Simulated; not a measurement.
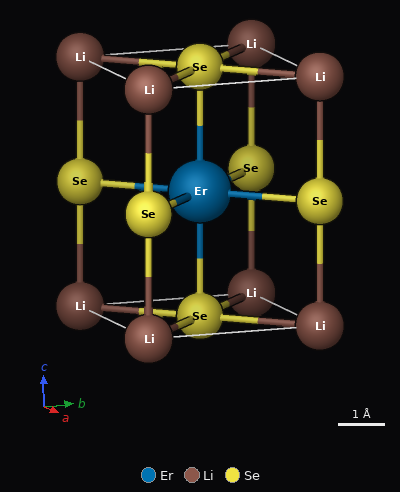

Fig. 1: The structure as given in the input (ball-and-stick view of the cell of the calculation, seen slightly off an axis). Near neighbours in the crystal (not all of them lie inside the picture): Er has 6 Se at 2.78 to 2.86 Å; Li has 6 Se at 2.78 to 2.86 Å; Se has 4 Er at 2.86 Å and 2 Li at 2.78 Å; Se has 2 Er at 2.78 Å and 4 Li at 2.86 Å.

# Density-of-states calculation, with input and output: LiErSe2

The run: density-of-states calculation of LiErSe2 (4 atoms in the cell). Method and program: DFT LDA, scalar-relativistic, plane waves, PAW, no spin polarisation.

The structure derives from a Materials Project entry. It belongs to a series of runs on one base structure; here: no spin, no U: the state that is screened.

Input file
```yaml
crystal:
  lattice:
    - [4.0357588715, 0.0, -3.7215e-06]
    - [0.0, 4.0404988962, 0.0]
    - [-5.0755e-06, 0.0, 5.56255575]
  atoms:
    - { symbol: Er, position: [0.5, 0.5, 0.5] }
    - { symbol: Li, position: [0.0, 0.0, 0.0] }
    - { symbol: Se, position: [0.0, 0.0, 0.5] }
    - { symbol: Se, position: [0.5, 0.5, 0.0] }
basis:
  ecutwfc: 420
  ecutrho_ratio: 4
kpoints:
  mp_grid: { grid: [4, 4, 2] }
hamiltonian:
  xc: lda
scf:
  occupations: { method: gaussian, width: 0.05 }
  n_extra_bands: 21
output:
  forces: true
  stress: true
  eigenvalues: true
  populations: true
  hubbard: { sites: [{ species: Er, l: f }] }
  dos: { projected: true, de: 0.02 }
  write_density: true
  write_potential: true
  elf: true
  volumetric_format: npy
```

Command:
```bash
dft run input.yaml --threads 4 --pin off --max-ram 6144MiB --backend cpu --events-out ev --progress --plain --runs-dir out
```

Output
```
Warning: crystal.lattice misses the space group found at crystal.symmetry.tolerance 1.0e-5 in a digit that the deck types, which is why this is a warning: making the lattice exact moves one of its numbers by a whole unit of that number's last typed decimal, or more. The operation that it misses by the most changes a squared length by the fraction 3.67e-6. The run uses the lattice that is a stretch of the typed one, with no rotation, onto the one that keeps every operation to a double's rounding (on a very oblique basis the stretch itself rounds by more); the deck's lattice vector that moved farthest moved by 5.10e-6 Å. To run the lattice as typed, set crystal.symmetry.tolerance under 3.66e-6, the least fraction by which an operation that the lattice misses changes a squared length (the same key also sets how far an atom may lie from its image, so lowering it can lose operations that the atoms keep only within it), or set crystal.symmetry.detect: false (a key that needs symmetry detection or time reversal refuses this as the deck is read). crystal.lattice made exact, in Å and degrees: [[4.035758871501716, 8.219968048872072e-22, -1.955549581023425e-8], [8.229622454119586e-22, 4.0404988962, 1.1243620141055419e-27], [2.6953675659742637e-8, 5.141398533754578e-28, 5.562555750002315]]. Pasted over the deck's crystal.lattice, beside positions in fractional coordinates, it runs the same cell (given as lengths and angles, that cell in the form's own orientation, a rigid turn of the misfit's size from the one run here, for which a checkpoint.post_process_only pass over this run's state can be refused: where this run relaxes nothing, give such a pass this deck's own crystal.lattice, as typed; behind a relaxation, as crystal.lattice, the state's own cell, identity.cell in its checkpoint.json), and a matrix so pasted ends this notice, except on a very skew basis of the lattice, where the rounding of the pasted numbers themselves can read as a misfit: the cell is then moved again, and that move is told again. The lattice as run is in this notice's lattice.as_run_ang field (Run.prep()["deck_notices"] in Python, the deck_notice line of an events file, deck_notices of dft run --dry-run=json, or deck_notices in record.json in the deck's checkpoint.write directory).
Er: projections on atomic orbitals take those of the free atom [Kr 4d10] 4f12 5s2 5p6 5d0 6s2, of charge +0.00 (hamiltonian.pseudopotentials.projection_atoms); the dataset's partial waves leave at most 1.3e-4 of an orbital's norm unspanned inside its sphere
scf.n_extra_bands = 21 over 29 filled bands (N_el = 57.0): the run solves 50 bands
Engine: dft, x86_64-unknown-linux-gnu
Pseudopotentials: kind: paw
Pseudopotential: Er, paw, valence charge 22, recommended cutoff 420 eV (normal), Er.paw
Pseudopotential: Li, paw, valence charge 3, recommended cutoff 420 eV (normal), Li.paw
Pseudopotential: Se, paw, valence charge 16, recommended cutoff 420 eV (normal), Se.paw
Functional definition: SPW92
  exchange = slater_x
  correlation = pw_c
Crystal: 4 atoms, lattice volume = 90.706 Å³
Basis set: ecut = 420 eV, 1795 PW (Γ)
Bands: 50, of which v1, the nominal top of the filled ones, is band 29 counted from 1 (28 counted from 0)
Symmetry: 8 space group operations
Space group: Pmmm (ITA 47), of the structure as read, at distance tolerance 4.5e-5 Å
k-points: 18 of 32
Non-local potential: Er, projectors of the file, l = 0: 3, l = 1: 2, l = 2: 2, l = 3: 3
Non-local potential: Li, projectors of the file, l = 0: 3, l = 1: 2, l = 2: 1
Non-local potential: Se, projectors of the file, l = 0: 2, l = 1: 2, l = 2: 3, l = 3: 1
PAW form: soft (Blöchl's): semilocal exchange-correlation on the pseudo side does not see the compensation charge
PAW frozen core: Er, regenerated for the run's functional, and the local potential with it (the file was generated under x = pbe(κ = 0.804, μ = 0.2195149727645171), c = pbe(β = 0.06672455060314922))
PAW frozen core: Se, regenerated for the run's functional, and the local potential with it (the file was generated under x = pbe(κ = 0.804, μ = 0.2195149727645171), c = pbe(β = 0.06672455060314922))
PAW one-centre angular grid: Er, 590 points (default); XC on 64 Gauss nodes
PAW one-centre angular grid: Li, 110 points (default); XC on 64 Gauss nodes
PAW one-centre angular grid: Se, 590 points (default); XC on 64 Gauss nodes
Initial density: superposition of atomic densities (neutral atoms: chi_scale 0, normalization atom), corrected by the library's trained network
Initial wavefunctions: pseudopotential atomic-orbital guess
Functional: x = slater, c = lda
SCF iter   1: F=—  HF=-22835.813389 eV  |F-HF|=—  |Δ(HF+E_count)|=         —  Δρ=7.21e-2  dr2=5.17e0  ethr=1.77e-3  ⟨swp⟩=5.4  Hψ=3646  notcnv=0  defer=143
preconditioner: auto → Kerker (q_TF=auto, 2.525 Å⁻¹)  [metal: Δε(μ)=0.013 eV  Ē_g=15.368 eV  σ=0.050 eV  W_gap=0.14  n_scr=28 (ndim 8)  ℏωp=22.4 eV  f_vac=0.001  D(μ)=22.69/eV (n_scr^D=486)]
SCF iter   2: F=—  HF=-22836.188935 eV  |F-HF|=—  |Δ(HF+E_count)|=   3.76e-1  Δρ=8.92e-2  dr2=2.50e0  ethr=1.77e-3  ⟨swp⟩=2.2  Hψ=1136  notcnv=0  defer=184
SCF iter   3: F=—  HF=-22835.948067 eV  |F-HF|=—  |Δ(HF+E_count)|=   2.41e-1  Δρ=6.53e-2  dr2=1.02e0  ethr=1.77e-3  ⟨swp⟩=1.2  Hψ=665  notcnv=0  defer=184
SCF iter   4: F=—  HF=-22835.785785 eV  |F-HF|=—  |Δ(HF+E_count)|=   1.62e-1  Δρ=4.31e-2  dr2=1.07e0  ethr=1.77e-3  ⟨swp⟩=1.2  Hψ=664  notcnv=0  defer=184
SCF iter   5: F=—  HF=-22835.718667 eV  |F-HF|=—  |Δ(HF+E_count)|=   6.71e-2  Δρ=3.01e-2  dr2=9.42e-1  ethr=1.77e-3  ⟨swp⟩=1.3  Hψ=896  notcnv=0  defer=167
SCF iter   6: F=—  HF=-22835.724237 eV  |F-HF|=—  |Δ(HF+E_count)|=   5.57e-3  Δρ=3.62e-2  dr2=1.38e0  ethr=1.65e-3  ⟨swp⟩=1.0  Hψ=801  notcnv=0  defer=169
SCF iter   7: F=—  HF=-22835.714439 eV  |F-HF|=—  |Δ(HF+E_count)|=   9.80e-3  Δρ=2.93e-2  dr2=8.66e-1  ethr=1.65e-3  ⟨swp⟩=1.3  Hψ=695  notcnv=0  defer=167
SCF iter   8: F=—  HF=-22835.712313 eV  |F-HF|=—  |Δ(HF+E_count)|=   2.13e-3  Δρ=2.69e-2  dr2=6.92e-1  ethr=1.52e-3  ⟨swp⟩=1.1  Hψ=670  notcnv=0  defer=173
SCF iter   9: F=—  HF=-22835.694748 eV  |F-HF|=—  |Δ(HF+E_count)|=   1.76e-2  Δρ=1.44e-2  dr2=1.51e-1  ethr=1.21e-3  ⟨swp⟩=1.2  Hψ=669  notcnv=0  defer=185
SCF iter  10: F=—  HF=-22835.699685 eV  |F-HF|=—  |Δ(HF+E_count)|=   4.94e-3  Δρ=2.00e-2  dr2=2.24e-1  ethr=2.65e-4  ⟨swp⟩=1.4  Hψ=990  notcnv=0  defer=228
SCF iter  11: F=—  HF=-22835.680118 eV  |F-HF|=—  |Δ(HF+E_count)|=   1.96e-2  Δρ=5.12e-3  dr2=2.68e-2  ethr=2.65e-4  ⟨swp⟩=1.4  Hψ=800  notcnv=0  defer=233
SCF iter  12: F=—  HF=-22835.678073 eV  |F-HF|=—  |Δ(HF+E_count)|=   2.05e-3  Δρ=3.56e-3  dr2=8.25e-3  ethr=4.70e-5  ⟨swp⟩=1.4  Hψ=710  notcnv=0  defer=233
SCF iter  13: F=—  HF=-22835.677541 eV  |F-HF|=—  |Δ(HF+E_count)|=   5.32e-4  Δρ=2.73e-3  dr2=3.30e-3  ethr=1.45e-5  ⟨swp⟩=1.3  Hψ=681  notcnv=0  defer=233
SCF iter  14: F=—  HF=-22835.677111 eV  |F-HF|=—  |Δ(HF+E_count)|=   4.30e-4  Δρ=4.32e-4  dr2=3.55e-4  ethr=5.78e-6  ⟨swp⟩=1.3  Hψ=676  notcnv=0  defer=233
SCF iter  15: F=—  HF=-22835.677082 eV  |F-HF|=—  |Δ(HF+E_count)|=   2.92e-5  Δρ=5.72e-4  dr2=1.63e-4  ethr=6.23e-7  ⟨swp⟩=1.7  Hψ=817  notcnv=0  defer=233
SCF iter  16: F=—  HF=-22835.677037 eV  |F-HF|=—  |Δ(HF+E_count)|=   4.44e-5  Δρ=4.51e-4  dr2=7.94e-5  ethr=2.86e-7  ⟨swp⟩=1.2  Hψ=682  notcnv=0  defer=233
SCF iter  17: F=—  HF=-22835.677047 eV  |F-HF|=—  |Δ(HF+E_count)|=   9.22e-6  Δρ=6.41e-4  dr2=1.33e-4  ethr=1.39e-7  ⟨swp⟩=1.2  Hψ=670  notcnv=0  defer=233
SCF iter  18: F=—  HF=-22835.677025 eV  |F-HF|=—  |Δ(HF+E_count)|=   2.15e-5  Δρ=1.15e-4  dr2=2.20e-5  ethr=1.39e-7  ⟨swp⟩=1.0  Hψ=665  notcnv=0  defer=233
SCF iter  19: F=—  HF=-22835.677022 eV  |F-HF|=—  |Δ(HF+E_count)|=   2.92e-6  Δρ=1.00e-4  dr2=1.04e-5  ethr=3.85e-8  ⟨swp⟩=1.9  Hψ=792  notcnv=0  defer=233
SCF iter  20: F=—  HF=-22835.677020 eV  |F-HF|=—  |Δ(HF+E_count)|=   1.76e-6  Δρ=5.56e-5  dr2=1.82e-6  ethr=1.83e-8  ⟨swp⟩=2.2  Hψ=823  notcnv=0  defer=233
SCF iter  21: F=—  HF=-22835.677020 eV  |F-HF|=—  |Δ(HF+E_count)|=   3.16e-7  Δρ=5.00e-5  dr2=1.24e-6  ethr=3.19e-9  ⟨swp⟩=1.3  Hψ=771  notcnv=0  defer=233
SCF iter  22: F=—  HF=-22835.677020 eV  |F-HF|=—  |Δ(HF+E_count)|=   1.53e-8  Δρ=1.00e-4  dr2=2.85e-6  ethr=2.17e-9  ⟨swp⟩=1.0  Hψ=665  notcnv=0  defer=233  recentre
SCF iter  23: F=—  HF=-22835.677020 eV  |F-HF|=—  |Δ(HF+E_count)|=   4.77e-7  Δρ=1.84e-5  dr2=2.94e-7  ethr=2.17e-9  ⟨swp⟩=1.0  Hψ=665  notcnv=0  defer=233
SCF iter  24: F=—  HF=-22835.677020 eV  |F-HF|=—  |Δ(HF+E_count)|=   4.06e-8  Δρ=8.66e-6  dr2=1.06e-7  ethr=5.16e-10  ⟨swp⟩=1.6  Hψ=822  notcnv=0  defer=233
SCF iter  25: F=-22835.677020 eV  HF=-22835.677020 eV  |F-HF|=7.82e-8  |Δ(HF+E_count)|=   1.38e-8  Δρ=7.40e-6  dr2=4.52e-8  ethr=1.75e-10  ⟨swp⟩=17.7  Hψ=7308  notcnv=0
SCF 1 converged in 25 iterations: F = -22835.677020 eV  dr2 = 4.52e-8
  greatest PAW one-centre occupation: 1.000 electrons in one spin orbital (limit 2), on the Se atom at site 3 (counted from 0), in its partial waves of l = 2
```

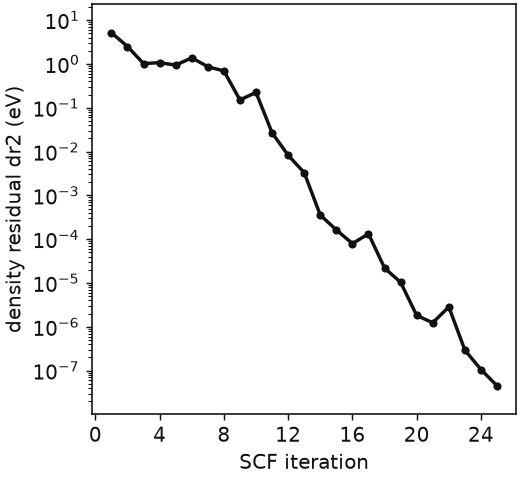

Fig. 2: Convergence of the self-consistent field: density residual dr2 against the SCF iteration. The residual comes down, with one marked jump up, by a factor of about 2.5, at step 22.

```
SCF converged after 25 iterations
Free energy (F): -22835.677020 eV
Harris-Foulkes:  -22835.677020 eV  (|F-HF|=7.82e-8)
Internal energy: -22835.632433 eV  (E = F + TS)
E sigma→0 (E₀):  -22835.654727 eV
Entropy (-TS):   -0.044586 eV (-11.147 meV/atom)
Fermi energy:    8.052909 eV
--- Per-component energies (eV) ---
  E_band       = -865.464493
  E_kinetic    = 639.739639
  E_local      = -10228.146898  (includes V_loc(G=0)·N_el)
  E_nonlocal   = -524.762034
  E_hartree    = 4708.326882
  E_xc         = -412.382987
  E_vxc        = -439.818893  (∫ρ·V_xc dr)
  E_paw        = -10580.964094  (= ΣΔE_a)
  E_vpaw       = 270.884700  (= ΣTr[D̂ρ^β])
  E_aug_tail   = -0.001118  (compensation charges beyond the density's cutoff)
  E_ewald      = -6443.751371
  E_core_change = 6.309547  (= ΣΔE_core)
  E_smearing   = -0.044586  (= −TS)
  E_closure    = -0.000000  (closes the sum)
  Σ components = -22835.677020   (vs F -22835.677020, Δ=0.00e0)
--- Forces (eV/Å), atoms counted from 1 ---
  atom   1  Er     0.00000000    -0.00000000     0.00000000
  atom   2  Li    -0.00000000    -0.00000000     0.00000000
  atom   3  Se     0.00000000     0.00000000     0.00000000
  atom   4  Se     0.00000000     0.00000000     0.00000000
  max |Σ_I F_I| component: 6.21e-30 eV/Å
--- Stress (GPa, compression-positive) ---
       -3.688323       0.000000       0.000000
        0.000000      -3.734256      -0.000000
        0.000000      -0.000000      -3.253896
  P = ⅓ Tr σ = -3.5588 GPa (-35.588 kbar)
--- Band table (eV; the first three rows and the last of 18) ---
  k-point 0: bands = ["-39.6554", "-38.8613", "-38.8526", "-38.8500", "-38.8474", "-38.8473", "-38.4748", "-38.4702", "-38.4679", "-38.4677", "-38.4677", "-36.3742", "-14.0488", "-13.9241", "-13.9236", "-4.6407", "-3.6400", "4.9299", "6.4427", "6.4507", "7.2270", "7.3949", "7.3994", "7.9475", "7.9842", "8.0752", "8.0767", "8.5625", "8.5809", "8.5838", "9.2231", "11.3626", "11.9390", "11.9485", "12.0813", "12.5011", "13.1069", "15.3692", "18.2704", "18.4563", "18.4579", "18.4906", "20.3361", "20.3407", "20.7221", "20.8475", "22.4813", "23.3357", "23.3503", "23.5542"]
  k-point 1: bands = ["-39.6540", "-38.8613", "-38.8526", "-38.8499", "-38.8474", "-38.8473", "-38.4765", "-38.4702", "-38.4679", "-38.4677", "-38.4677", "-36.3742", "-14.0698", "-13.9235", "-13.9231", "-4.4716", "-3.5750", "5.0191", "5.8324", "6.6526", "6.6587", "7.1257", "7.1352", "7.8957", "7.8959", "7.9159", "7.9468", "7.9798", "8.3643", "8.3665", "9.3383", "11.9678", "12.1084", "13.5744", "13.5812", "14.0288", "14.2766", "14.7187", "17.6204", "17.6213", "17.9344", "18.2360", "18.2492", "18.7357", "20.2313", "21.6190", "22.7698", "23.6430", "23.6463", "24.6089"]
  k-point 2: bands = ["-39.6534", "-38.8613", "-38.8525", "-38.8506", "-38.8475", "-38.8473", "-38.4747", "-38.4702", "-38.4679", "-38.4677", "-38.4676", "-36.3741", "-14.0432", "-14.0035", "-13.9121", "-4.3111", "-3.5983", "5.1021", "5.1632", "6.0880", "6.4110", "7.0430", "7.4591", "7.9391", "7.9501", "7.9857", "8.0276", "8.0686", "8.2023", "8.2144", "10.7872", "12.1644", "12.1969", "12.8648", "13.1569", "14.0852", "14.3198", "16.1549", "16.2645", "16.7679", "18.2992", "18.3131", "19.0322", "19.6542", "20.3856", "21.8417", "23.2001", "23.4337", "23.6540", "24.2692"]
  k-point 17: bands = ["-39.6508", "-38.8575", "-38.8522", "-38.8511", "-38.8475", "-38.8474", "-38.4763", "-38.4704", "-38.4680", "-38.4677", "-38.4673", "-36.3737", "-14.0473", "-14.0272", "-14.0262", "-4.0931", "-3.1469", "5.3716", "5.3757", "5.4681", "5.6467", "5.6498", "6.1805", "7.8296", "7.8857", "7.8859", "7.9564", "7.9570", "8.0266", "8.0785", "12.2742", "12.2779", "12.7147", "14.1315", "14.5868", "14.7068", "14.8895", "15.6852", "15.6929", "17.9843", "17.9990", "18.9244", "19.0512", "21.6479", "21.6714", "22.4891", "23.1133", "23.2689", "23.2783", "23.7961"]
--- Löwdin populations: 4 sites ---
  site symbol       q [e]
     0     Er     22.0511
     1     Li      2.3038
     2     Se     16.1838
     3     Se     16.3593
  spilling = 0.001790 (of n_electrons = 57.000000)
--- Occupation matrices: 1 shell (Löwdin-built; ε = 2.00e-2, provisional) ---
  Er0 f_4F: site group D2h (mmm)
  Er0 f_4F -      Tr n = 5.8549  λ = 0.792 0.825 0.825 0.838 0.849 0.849 0.877  [z3 1.00 (T1u 1.00) B1u(1.00) | 5× xz2 0.20 (T2u 0.60) B2u(0.40) | z(x2-y2) 1.00 (A2u 1.00) B1u(1.00)]
  Tr n, λ and their labels are of the run-group-symmetrised matrices; stabiliser: 16 of 16 elements of G0×{1,Θ} (closed), max defect 4.4e-15 at τ = 4.2e-3
```

File populations.tsv
```
# site	symbol	l	j	q
# orbitals = lowdin
# n_electrons = 57.000000
# spilling = 0.001790
# projection_atom_Er: [Kr 4d10] 4f12 5s2 5p6 5d0 6s2
0	Er	0_5S	-	1.968360
0	Er	0_6S	-	0.435139
0	Er	1_5P	-	5.984929
0	Er	2_5D	-	1.952931
0	Er	3_4F	-	11.709775
1	Li	0_1S	-	1.977551
1	Li	0_2S	-	0.326239
2	Se	0_4S	-	1.628690
2	Se	1_4P	-	4.555505
2	Se	2_3D	-	9.999562
3	Se	0_4S	-	1.714126
3	Se	1_4P	-	4.645270
3	Se	2_3D	-	9.999892
```

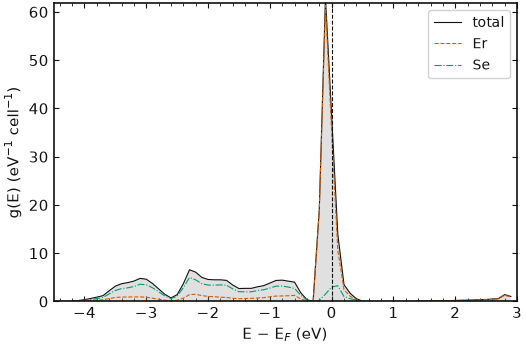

Fig. 3: Density of states (projected on Löwdin-orthogonalised atomic shells), with energies from the Fermi level. There are states at the Fermi level: a metal at this level of theory.

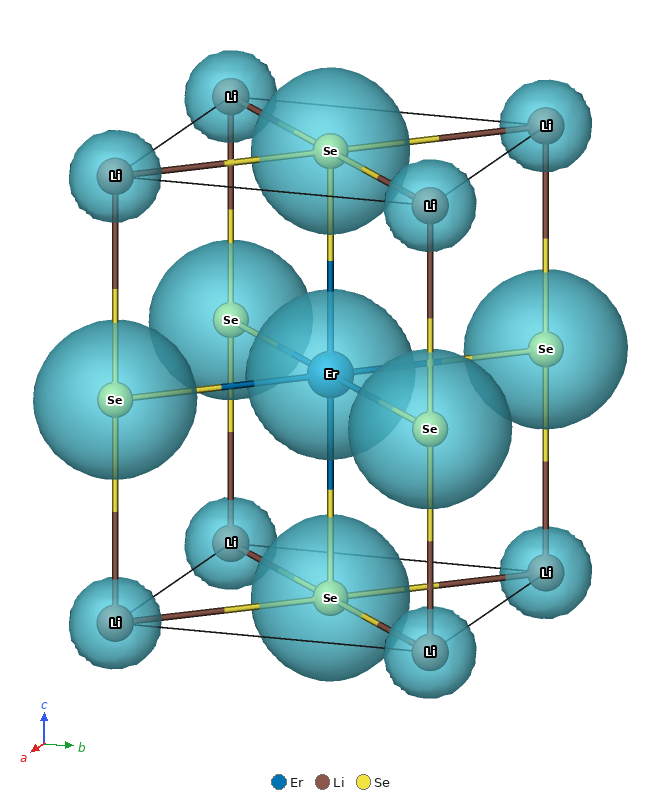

Fig. 4: Isosurface of the valence charge density (pseudo) at 0.6 e/Å³ (cyan), seen slightly off an axis. Sticks mark near contacts. The outline is the cell set on symmetry axes. At this value the density breaks into separate islands; it holds about 80 % of the electrons treated as valence (semicore included). It is pinched off along the Er–Se (2.78 Å), Li–Se (2.78 Å), Er–Se (2.86 Å) and Li–Se (2.86 Å) contacts. On the grid the lowest density along these lines, outside the cores, is 0.3 e/Å³ (Er–Se, 2.78 Å), 0.08 e/Å³ (Li–Se, 2.78 Å), 0.26 e/Å³ (Er–Se, 2.86 Å) and 0.07 e/Å³ (Li–Se, 2.86 Å). Core electrons are frozen (PAW), so the fields are smoothed inside the atomic spheres.

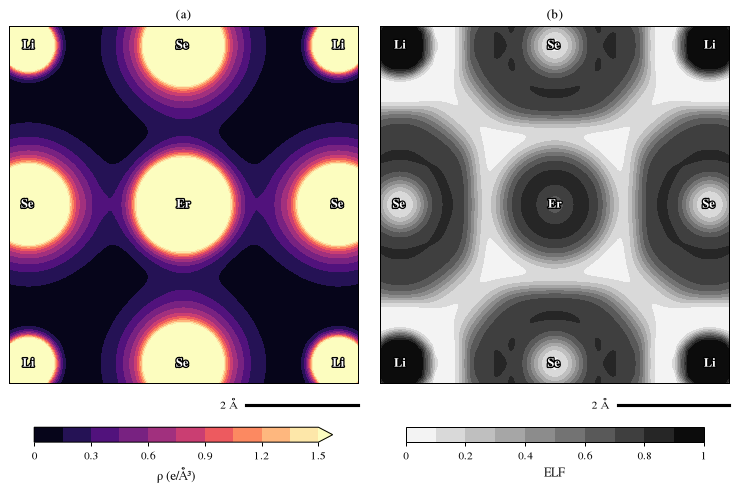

Fig. 5: (a) valence electron density; (b) electron localisation function on the (110) plane of the conventional cell. The section cuts through Er, Li and Se sites. Er–Se (2.78 Å): the density is about 0.31 e/Å³ at the midpoint; the ELF is about 0.30 at the midpoint (no shared pair; the contact is polar). Li–Se (2.78 Å): the density is about 0.19 e/Å³ at the midpoint; the ELF is about 0.75 at the midpoint (no shared pair; the contact is polar). Er–Se (2.86 Å): ρ is about 0.26 e/Å³ halfway; the ELF is about 0.25 at the midpoint (a polar contact without a shared pair, in a metal). Li–Se (2.86 Å): the density is about 0.17 e/Å³ at the midpoint; the ELF is about 0.70 at the midpoint (a polar contact without a shared pair, in a metal). Away from the nuclei the density in this plane falls to 0.05 e/Å³ at its lowest. The strong features right at Er and Li lie inside the PAW spheres (semicore, d or f shells) and say nothing about bonding.

Summary

| quantity | value |
| --- | --- |
| outcome | converged |
| space group (tolerance 0.01 Å) | P4/mmm (123) |
| electrons treated | 57 |
| free energy | −22835.6770 eV |
| Fermi energy | 8.053 eV |
| gap on the k-point mesh | none (metallic) |
| pressure | −3.56 GPa |
| largest force (length of the vector) | under 0.001 eV/Å |
| hardware | 4 threads of Intel Xeon @ 2.50GHz (Skylake/Cascade Lake), 16 GiB of memory available, shared host |
| wall time | 3.5 s (CPU time 11 s) |
| peak memory | 0.5 GiB |

Notes

The program warns: the structure was made exactly symmetric. The f shell of Er is treated without spin polarisation, U or a localised state, so a metallic result may be an artefact of the set-up. The k-point mesh is coarse for a cell of this size, so the results may not be converged.
